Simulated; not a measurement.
**Nudged elastic band of Cu25Hg (part 1 of 3)**

- system: Cu25Hg (defect cell, 26 atoms in the cell)
- method: DFT PBE, scalar-relativistic, plane waves, PAW, no spin polarisation

The structure derives from an entry of the Crystallography Open Database.

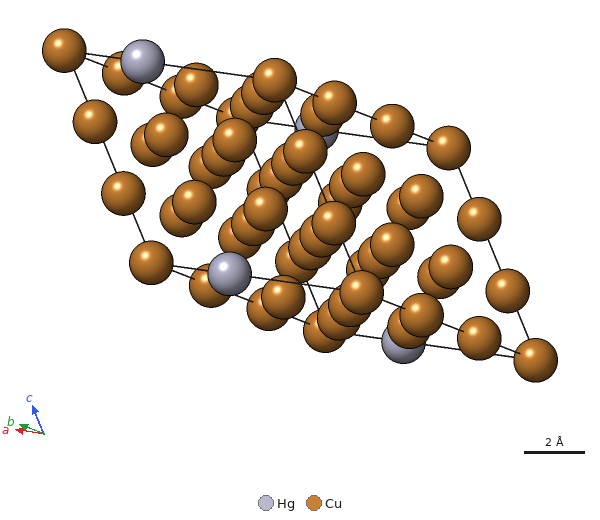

Figure 1. The input geometry (spheres-only view of the cell of the calculation, seen at an oblique angle).

Input file
```yaml
crystal:
  lattice:
    - [-5.444622383, -5.444622383, 0.0]
    - [0.0, -5.444622383, 5.444622383]
    - [-5.444622383, 0.0, 5.444622383]
  atoms:
    - { symbol: Hg, position: [0.637657025, 0.0, 0.0] }
    - { symbol: Cu, position: [0.0097739591, 0.0, 0.0] }
    - { symbol: Cu, position: [0.667945325, 0.3344434877, -0.0011958552] }
    - { symbol: Cu, position: [0.3196874415, 0.3487646763, 0.0032615881] }
    - { symbol: Cu, position: [0.0076555385, 0.3272234013, -0.0008535315] }
    - { symbol: Cu, position: [0.671713706, 0.6512353237, -0.0032615881] }
    - { symbol: Cu, position: [0.3340254084, 0.6727765987, 0.0008535315] }
    - { symbol: Cu, position: [0.0011929574, 0.6655565123, 0.0011958552] }
    - { symbol: Cu, position: [0.667945325, -0.0011958552, 0.3344434877] }
    - { symbol: Cu, position: [0.3196874415, 0.0032615881, 0.3487646763] }
    - { symbol: Cu, position: [0.0076555385, -0.0008535315, 0.3272234013] }
    - { symbol: Cu, position: [0.669231538, 0.3312549405, 0.3312549405] }
    - { symbol: Cu, position: [0.3343418738, 0.3353539571, 0.3353539571] }
    - { symbol: Cu, position: [-0.0019218154, 0.3345436798, 0.3345436798] }
    - { symbol: Cu, position: [0.665697874, 0.6596888038, 0.3403111962] }
    - { symbol: Cu, position: [0.3367062853, 0.6705186911, 0.3294813089] }
    - { symbol: Cu, position: [1.0021891315, 0.6673788757, 0.3326211243] }
    - { symbol: Cu, position: [0.671713706, -0.0032615881, 0.6512353237] }
    - { symbol: Cu, position: [0.3340254084, 0.0008535315, 0.6727765987] }
    - { symbol: Cu, position: [0.0011929574, 0.0011958552, 0.6655565123] }
    - { symbol: Cu, position: [0.665697874, 0.3403111962, 0.6596888038] }
    - { symbol: Cu, position: [0.3367062853, 0.3294813089, 0.6705186911] }
    - { symbol: Cu, position: [1.0021891315, 0.3326211243, 0.6673788757] }
    - { symbol: Cu, position: [0.6671655441, 0.6654563202, 0.6654563202] }
    - { symbol: Cu, position: [0.331741419, 0.6687450595, 0.6687450595] }
    - { symbol: Cu, position: [0.005049788, 0.6646460429, 0.6646460429] }
basis:
  ecutwfc: 420
  xc_grid: 2
kpoints:
  mp_grid: { grid: [4, 4, 4], shift: [0.0, 0.0, 0.0] }
hamiltonian:
  xc: pbe
scf:
  occupations: { method: gaussian, width: 0.1 }
output:
  forces: true
neb:
  images: 5
  f_tol: 0.05
  max_iterations: 70
  order_check: false
  final_atoms:
    - { symbol: Hg, position: [0.3623429663, 0.0, 0.0] }
    - { symbol: Cu, position: [-0.0097739626, 0.0, 0.0] }
    - { symbol: Cu, position: [0.6659745923, 0.327223401, -0.0008535321] }
    - { symbol: Cu, position: [0.3282862962, 0.3487646737, 0.0032615887] }
    - { symbol: Cu, position: [-0.0011929586, 0.3344434906, -0.0011958551] }
    - { symbol: Cu, position: [0.6803125587, 0.6512353263, -0.0032615887] }
    - { symbol: Cu, position: [0.3320546768, 0.6655565094, 0.0011958551] }
    - { symbol: Cu, position: [-0.0076555389, 0.672776599, 0.0008535321] }
    - { symbol: Cu, position: [0.6659745923, -0.0008535321, 0.327223401] }
    - { symbol: Cu, position: [0.3282862962, 0.0032615887, 0.3487646737] }
    - { symbol: Cu, position: [-0.0011929586, -0.0011958551, 0.3344434906] }
    - { symbol: Cu, position: [0.6682585817, 0.3312549406, 0.3312549406] }
    - { symbol: Cu, position: [0.3328344573, 0.334543679, 0.334543679] }
    - { symbol: Cu, position: [-0.0050497879, 0.3353539567, 0.3353539567] }
    - { symbol: Cu, position: [0.6632937147, 0.6705186917, 0.3294813083] }
    - { symbol: Cu, position: [0.334302129, 0.6596888038, 0.3403111962] }
    - { symbol: Cu, position: [0.9978108671, 0.6673788751, 0.3326211249] }
    - { symbol: Cu, position: [0.6803125587, -0.0032615887, 0.6512353263] }
    - { symbol: Cu, position: [0.3320546768, 0.0011958551, 0.6655565094] }
    - { symbol: Cu, position: [-0.0076555389, 0.0008535321, 0.672776599] }
    - { symbol: Cu, position: [0.6632937147, 0.3294813083, 0.6705186917] }
    - { symbol: Cu, position: [0.334302129, 0.3403111962, 0.6596888038] }
    - { symbol: Cu, position: [0.9978108671, 0.3326211249, 0.6673788751] }
    - { symbol: Cu, position: [0.6656581255, 0.6646460433, 0.6646460433] }
    - { symbol: Cu, position: [0.3307684628, 0.6687450594, 0.6687450594] }
    - { symbol: Cu, position: [0.0019218154, 0.665456321, 0.665456321] }
```

Machine: 4 threads of Intel Xeon (Sapphire Rapids), 64 GiB of memory available, shared host.

Run as:
```bash
dft run input.yaml --threads 4 --pin off --max-ram 10240MiB --backend cpu --events-out ev --progress --plain --runs-dir out
```

Log
```
Warning: neb: disabling space-group detection — the band's intermediate images generally break the endpoint symmetry, so no spatial operation reduces the k-mesh or symmetrises the density, except that a semilocal band can use its path's symmetry ahead of convergence; time reversal is kept, so that k and −k are solved as one point where they differ and the mesh holds both, and exact exchange and, on two spinor components, a DFT+U term hold to it where the run has them: on two components no moment then forms, and a state that bears one, which a typed moment (crystal.atoms[].spin; refused beside efield: under a hybrid functional) reaches, can lie lower, under hf by electronvolts; crystal.symmetry.detect: false (a key that needs symmetry detection or time reversal refuses this as the deck is read) with time_reversal: false beside it drops time reversal too
Engine: dft, x86_64-unknown-linux-gnu
Pseudopotentials: kind: paw
Pseudopotential: Hg, paw, valence charge 20, recommended cutoff 420 eV (normal), Hg.paw
Pseudopotential: Cu, paw, valence charge 19, recommended cutoff 420 eV (normal), Cu.paw
Functional definition: PBE
  parameter kappa = 0.804
  parameter beta = 0.06672455060314922
  exchange = pbe_x(kappa = kappa, mu = beta*pi^2/3)
  correlation = pbe_c(beta = beta)
NEB image 0
Crystal: 26 atoms, lattice volume = 322.800 Å³
Basis set: ecut = 420 eV, 6303 PW (Γ), exchange–correlation on 108×108×108 points (8 copies of the dense FFT grid, shifted against one another)
Bands: 297, of which v1, the nominal top of the filled ones, is band 248 counted from 1 (247 counted from 0)
Symmetry: 1 space group operations
k-points: 36 of 64 (time reversal used)
Non-local potential: Hg, projectors of the file, l = 0: 3, l = 1: 2, l = 2: 2, l = 3: 1
Non-local potential: Cu, projectors of the file, l = 0: 3, l = 1: 2, l = 2: 3, l = 3: 1
PAW form: soft (Blöchl's): semilocal exchange-correlation on the pseudo side does not see the compensation charge
PAW one-centre angular grid: Hg, 590 points (default); XC on 64 Gauss nodes
PAW one-centre angular grid: Cu, 590 points (default); XC on 64 Gauss nodes
Initial density: superposition of atomic densities (neutral atoms: chi_scale 0, normalization atom), corrected by the library's trained network
Initial wavefunctions: pseudopotential atomic-orbital guess
Functional: x = pbe(κ = 0.804, μ = 0.2195149727645171), c = pbe(β = 0.06672455060314922)
SCF iter   1: F=—  HF=-179441.140012 eV  |F-HF|=—  |Δ(HF+E_count)|=         —  Δρ=1.55e-3  dr2=7.68e-3  ethr=1.77e-3  ⟨swp⟩=5.0  Hψ=33214  notcnv=0  defer=824
preconditioner: auto → LDOS  [metal: Δε(μ)=0.036 eV  Ē_g=10.037 eV  σ=0.100 eV  W_gap=0.20  n_scr=136 (ndim 8)  ℏωp=35.0 eV  f_vac=0.014  D(μ)=9.32/eV (n_scr^D=58)  β→1.0]
SCF iter   2: F=—  HF=-179441.144322 eV  |F-HF|=—  |Δ(HF+E_count)|=   4.31e-3  Δρ=2.02e-3  dr2=9.77e-3  ethr=1.55e-6  ⟨swp⟩=2.2  Hψ=21426  notcnv=0  defer=1083
SCF iter   3: F=—  HF=-179441.143067 eV  |F-HF|=—  |Δ(HF+E_count)|=   1.25e-3  Δρ=1.60e-3  dr2=4.99e-3  ethr=1.55e-6  ⟨swp⟩=2.0  Hψ=18136  notcnv=0  defer=1083
SCF iter   4: F=—  HF=-179441.142202 eV  |F-HF|=—  |Δ(HF+E_count)|=   8.65e-4  Δρ=4.79e-4  dr2=5.57e-4  ethr=1.01e-6  ⟨swp⟩=2.0  Hψ=13623  notcnv=0  defer=1083
SCF iter   5: F=—  HF=-179441.142062 eV  |F-HF|=—  |Δ(HF+E_count)|=   1.40e-4  Δρ=1.27e-4  dr2=3.65e-5  ethr=1.12e-7  ⟨swp⟩=2.0  Hψ=14369  notcnv=0  defer=1083
SCF iter   6: F=—  HF=-179441.141895 eV  |F-HF|=—  |Δ(HF+E_count)|=   1.67e-4  Δρ=2.93e-5  dr2=1.52e-6  ethr=7.36e-9  ⟨swp⟩=2.0  Hψ=18086  notcnv=0  defer=1083
SCF iter   7: F=—  HF=-179441.141896 eV  |F-HF|=—  |Δ(HF+E_count)|=   3.78e-7  Δρ=1.94e-5  dr2=7.02e-7  ethr=3.08e-10  ⟨swp⟩=2.0  Hψ=15405  notcnv=0  defer=1083
SCF iter   8: F=-179441.141896 eV  HF=-179441.141896 eV  |F-HF|=7.03e-8  |Δ(HF+E_count)|=   1.41e-7  Δρ=5.88e-6  dr2=9.68e-8  ethr=2.02e-11  ⟨swp⟩=3.1  Hψ=36275  notcnv=0
SCF 1 converged in 8 iterations: F = -179441.141896 eV  dr2 = 9.68e-8
  greatest PAW one-centre occupation: 1.000 electrons in one spin orbital (limit 2), on the Hg atom at site 0 (counted from 0), in its partial waves of l = 0
NSCF: frozen V_eff on 36 k-points
NEB image 6
SCF iter   1: F=—  HF=-179441.140065 eV  |F-HF|=—  |Δ(HF+E_count)|=         —  Δρ=1.55e-3  dr2=7.68e-3  ethr=1.77e-3  ⟨swp⟩=5.0  Hψ=33369  notcnv=0  defer=823
SCF iter   2: F=—  HF=-179441.144299 eV  |F-HF|=—  |Δ(HF+E_count)|=   4.23e-3  Δρ=2.02e-3  dr2=9.77e-3  ethr=1.55e-6  ⟨swp⟩=2.3  Hψ=21402  notcnv=0  defer=1083
SCF iter   3: F=—  HF=-179441.143048 eV  |F-HF|=—  |Δ(HF+E_count)|=   1.25e-3  Δρ=1.60e-3  dr2=4.98e-3  ethr=1.55e-6  ⟨swp⟩=2.0  Hψ=18136  notcnv=0  defer=1083
SCF iter   4: F=—  HF=-179441.142186 eV  |F-HF|=—  |Δ(HF+E_count)|=   8.62e-4  Δρ=4.79e-4  dr2=5.56e-4  ethr=1.01e-6  ⟨swp⟩=2.0  Hψ=13623  notcnv=0  defer=1083
SCF iter   5: F=—  HF=-179441.142063 eV  |F-HF|=—  |Δ(HF+E_count)|=   1.24e-4  Δρ=1.27e-4  dr2=3.63e-5  ethr=1.12e-7  ⟨swp⟩=2.0  Hψ=14369  notcnv=0  defer=1083
SCF iter   6: F=—  HF=-179441.141895 eV  |F-HF|=—  |Δ(HF+E_count)|=   1.67e-4  Δρ=2.95e-5  dr2=1.55e-6  ethr=7.33e-9  ⟨swp⟩=2.0  Hψ=18088  notcnv=0  defer=1083
SCF iter   7: F=—  HF=-179441.141896 eV  |F-HF|=—  |Δ(HF+E_count)|=   4.03e-7  Δρ=2.06e-5  dr2=7.80e-7  ethr=3.14e-10  ⟨swp⟩=2.0  Hψ=15476  notcnv=0  defer=1083
SCF iter   8: F=-179441.141896 eV  HF=-179441.141896 eV  |F-HF|=6.72e-8  |Δ(HF+E_count)|=   1.61e-7  Δρ=5.77e-6  dr2=9.52e-8  ethr=2.02e-11  ⟨swp⟩=3.2  Hψ=36496  notcnv=0
SCF 2 converged in 8 iterations: F = -179441.141896 eV  dr2 = 9.52e-8
[... from here on the iterations of each SCF are left out, up to the last one ...]
NSCF: frozen V_eff on 36 k-points
NEB end point (image 0): max|allowed force component| = 1.596e-3 eV/Å (the criterion of neb.relax_end_points is 1.000e-2)
NEB end point (image 6): max|allowed force component| = 1.595e-3 eV/Å (the criterion of neb.relax_end_points is 1.000e-2)
NEB image 1
preconditioner: auto → LDOS  [metal: Δε(μ)=0.011 eV  Ē_g=10.031 eV  σ=0.100 eV  W_gap=0.06  n_scr=136 (ndim 8)  ℏωp=35.0 eV  f_vac=0.011  D(μ)=9.64/eV (n_scr^D=64)  β→1.0]
SCF 3 converged in 8 iterations: F = -179440.880877 eV  dr2 = 7.59e-8
NEB image 2
preconditioner: auto → Kerker (q_TF=auto, 2.930 Å⁻¹)  [metal: Δε(μ)=0.015 eV  Ē_g=10.035 eV  σ=0.100 eV  W_gap=0.09  n_scr=136 (ndim 8)  ℏωp=35.0 eV  f_vac=0.007  D(μ)=10.02/eV (n_scr^D=64)]
SCF 4 converged in 8 iterations: F = -179440.400165 eV  dr2 = 9.92e-8
NEB image 3
preconditioner: auto → Kerker (q_TF=auto, 2.930 Å⁻¹)  [metal: Δε(μ)=0.016 eV  Ē_g=10.038 eV  σ=0.100 eV  W_gap=0.09  n_scr=136 (ndim 8)  ℏωp=35.0 eV  f_vac=0.005  D(μ)=10.00/eV (n_scr^D=64)]
SCF 5 converged in 8 iterations: F = -179440.166280 eV  dr2 = 8.73e-8
NEB image 4
SCF 6 converged in 8 iterations: F = -179440.400165 eV  dr2 = 9.92e-8
NEB image 5
SCF 7 converged in 8 iterations: F = -179440.880877 eV  dr2 = 7.58e-8
NEB iter   1: max|band force component| = 1.535e0 eV/Å  barrier→ = 0.9756 eV  barrier← = 0.9756 eV  Δτ_max = 0.0792 Å  (56 SCF iters)
NEB image 1
Initial density: handed on by an earlier stage of this run
Initial wavefunctions: those handed on with the density
preconditioner: auto → LDOS  [metal: Δε(μ)=0.007 eV  Ē_g=10.027 eV  σ=0.100 eV  W_gap=0.04  n_scr=136 (ndim 8)  ℏωp=35.0 eV  f_vac=0.011  D(μ)=9.65/eV (n_scr^D=64)  β→1.0]
SCF 8 converged in 8 iterations: F = -179441.006077 eV  dr2 = 7.15e-8
NEB image 2
preconditioner: auto → Kerker (q_TF=auto, 2.930 Å⁻¹)  [metal: Δε(μ)=0.018 eV  Ē_g=10.028 eV  σ=0.100 eV  W_gap=0.10  n_scr=136 (ndim 8)  ℏωp=35.0 eV  f_vac=0.007  D(μ)=10.04/eV (n_scr^D=64)]
SCF 9 converged in 9 iterations: F = -179440.745722 eV  dr2 = 3.00e-8
NEB image 3
preconditioner: auto → Kerker (q_TF=auto, 2.930 Å⁻¹)  [metal: Δε(μ)=0.016 eV  Ē_g=10.024 eV  σ=0.100 eV  W_gap=0.09  n_scr=136 (ndim 8)  ℏωp=35.0 eV  f_vac=0.004  D(μ)=10.01/eV (n_scr^D=64)]
SCF 10 converged in 9 iterations: F = -179440.623198 eV  dr2 = 3.60e-8
NEB image 4
SCF 11 converged in 9 iterations: F = -179440.745722 eV  dr2 = 2.99e-8
NEB image 5
SCF 12 converged in 8 iterations: F = -179441.006077 eV  dr2 = 7.15e-8
NEB iter   2: max|band force component| = 6.590e-1 eV/Å  barrier→ = 0.5187 eV  barrier← = 0.5187 eV  Δτ_max = 0.0731 Å  (43 SCF iters)
NEB image 1
preconditioner: auto → LDOS  [metal: Δε(μ)=0.036 eV  Ē_g=10.021 eV  σ=0.100 eV  W_gap=0.20  n_scr=136 (ndim 8)  ℏωp=35.0 eV  f_vac=0.011  D(μ)=9.61/eV (n_scr^D=64)  β→1.0]
SCF 13 converged in 9 iterations: F = -179441.068412 eV  dr2 = 2.88e-8
NEB image 2
preconditioner: auto → Kerker (q_TF=auto, 2.930 Å⁻¹)  [metal: Δε(μ)=0.017 eV  Ē_g=10.013 eV  σ=0.100 eV  W_gap=0.10  n_scr=136 (ndim 8)  ℏωp=35.0 eV  f_vac=0.006  D(μ)=10.10/eV (n_scr^D=64)]
SCF 14 converged in 9 iterations: F = -179440.899093 eV  dr2 = 8.73e-8
NEB image 3
preconditioner: auto → Kerker (q_TF=auto, 2.930 Å⁻¹)  [metal: Δε(μ)=0.030 eV  Ē_g=10.005 eV  σ=0.100 eV  W_gap=0.17  n_scr=136 (ndim 8)  ℏωp=35.0 eV  f_vac=0.002  D(μ)=10.06/eV (n_scr^D=64)]
SCF 15 converged in 9 iterations: F = -179440.807415 eV  dr2 = 7.73e-8
NEB image 4
SCF 16 converged in 9 iterations: F = -179440.899093 eV  dr2 = 8.73e-8
NEB image 5
SCF 17 converged in 9 iterations: F = -179441.068412 eV  dr2 = 2.88e-8
NEB iter   3: max|band force component| = 1.660e-1 eV/Å  barrier→ = 0.3345 eV  barrier← = 0.3345 eV  CI = image 3  Δτ_max = 0.0251 Å  (45 SCF iters)
NEB image 1
preconditioner: auto → LDOS  [metal: Δε(μ)=0.037 eV  Ē_g=10.022 eV  σ=0.100 eV  W_gap=0.21  n_scr=136 (ndim 8)  ℏωp=35.0 eV  f_vac=0.011  D(μ)=9.60/eV (n_scr^D=64)  β→1.0]
SCF 18 converged in 7 iterations: F = -179441.070244 eV  dr2 = 2.32e-8
NEB image 2
preconditioner: auto → Kerker (q_TF=auto, 2.930 Å⁻¹)  [metal: Δε(μ)=0.011 eV  Ē_g=10.010 eV  σ=0.100 eV  W_gap=0.06  n_scr=136 (ndim 8)  ℏωp=35.0 eV  f_vac=0.006  D(μ)=10.18/eV (n_scr^D=64)]
SCF 19 converged in 8 iterations: F = -179440.910223 eV  dr2 = 2.49e-8
NEB image 3
preconditioner: auto → Kerker (q_TF=auto, 2.930 Å⁻¹)  [metal: Δε(μ)=0.028 eV  Ē_g=10.005 eV  σ=0.100 eV  W_gap=0.16  n_scr=136 (ndim 8)  ℏωp=35.0 eV  f_vac=0.002  D(μ)=10.16/eV (n_scr^D=64)]
SCF 20 converged in 8 iterations: F = -179440.821927 eV  dr2 = 2.35e-8
NEB image 4
SCF 21 converged in 8 iterations: F = -179440.910223 eV  dr2 = 2.50e-8
NEB image 5
iter 1 solved again at ethr=6.59e-7 eV; its pass at ethr=3.10e-3 eV (dr2=3.26e-3 eV) is discarded
SCF iter   1: F=—  HF=-179441.072104 eV  |F-HF|=—  |Δ(HF+E_count)|=         —  Δρ=1.40e-3  dr2=3.30e-3  ethr=6.59e-7  ⟨swp⟩=2.0  Hψ=39943  notcnv=0
SCF iter   2: F=—  HF=-179441.070644 eV  |F-HF|=—  |Δ(HF+E_count)|=   1.46e-3  Δρ=4.40e-4  dr2=6.24e-4  ethr=6.59e-7  ⟨swp⟩=2.0  Hψ=18677  notcnv=0
SCF iter   3: F=—  HF=-179441.070452 eV  |F-HF|=—  |Δ(HF+E_count)|=   1.91e-4  Δρ=3.22e-4  dr2=2.23e-4  ethr=1.26e-7  ⟨swp⟩=2.0  Hψ=15977  notcnv=0
SCF iter   4: F=—  HF=-179441.070383 eV  |F-HF|=—  |Δ(HF+E_count)|=   6.92e-5  Δρ=6.36e-5  dr2=8.35e-6  ethr=4.50e-8  ⟨swp⟩=2.0  Hψ=15828  notcnv=0
SCF iter   5: F=—  HF=-179441.070244 eV  |F-HF|=—  |Δ(HF+E_count)|=   1.39e-4  Δρ=2.73e-5  dr2=1.57e-6  ethr=1.69e-9  ⟨swp⟩=2.0  Hψ=18782  notcnv=0
SCF iter   6: F=—  HF=-179441.070244 eV  |F-HF|=—  |Δ(HF+E_count)|=   8.02e-8  Δρ=1.13e-5  dr2=2.58e-7  ethr=3.17e-10  ⟨swp⟩=2.0  Hψ=16081  notcnv=0
SCF iter   7: F=-179441.070244 eV  HF=-179441.070244 eV  |F-HF|=1.32e-8  |Δ(HF+E_count)|=   2.28e-8  Δρ=3.41e-6  dr2=2.33e-8  ethr=2.02e-11  ⟨swp⟩=4.0  Hψ=34195  notcnv=0
SCF 22 converged in 7 iterations: F = -179441.070244 eV  dr2 = 2.33e-8
NEB image 1
NSCF: frozen V_eff on 36 k-points
NEB image 2
NSCF: frozen V_eff on 36 k-points
NEB image 4
NSCF: frozen V_eff on 36 k-points
NEB image 5
NSCF: frozen V_eff on 36 k-points
NEB image 3
NSCF: frozen V_eff on 36 k-points
the band table was solved once a step of the walk had ended and its energy, with any forces and stress, was formed, with the checks that follow a solve (28754 applications of the Hamiltonian). They found nothing against the state; the energy, forces and stress were not computed again (output.eigenvalues in the input reference)
NEB iter   4: max|band force component| = 2.614e-2 eV/Å  barrier→ = 0.3200 eV  barrier← = 0.3200 eV  CI = image 3  Δτ_max = 0.0000 Å  (38 SCF iters)
```

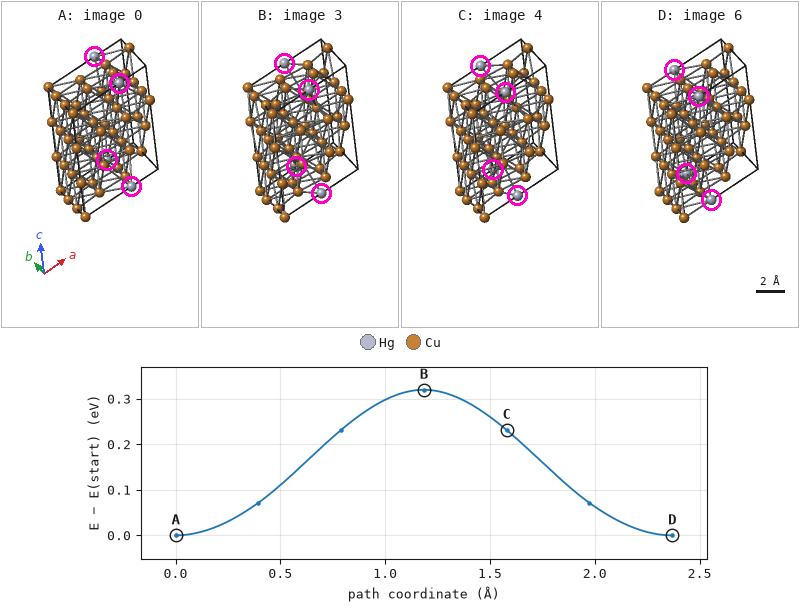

Figure 2. Images of the last band (counted from 0; ball-and-stick, reduced simulation cell, seen slightly off an axis), with the moving atom and its periodic copies ringed, above the energy along the path; the line is a cubic interpolation that uses the forces. The highest image is number 3, 0.320 eV above the start and 0.320 eV above the end (the climbing image); start and end have the same energy. The path is 2.37 Å long, and Hg1 moves most (2.12 Å). The band converged in 4 iterations.

The PBE path search behind this (26 atoms in its input) took 48 min (wall time) on 4 threads of Intel Xeon Platinum 8488C (Sapphire Rapids). The machine was shared with other jobs. The program was a development build.
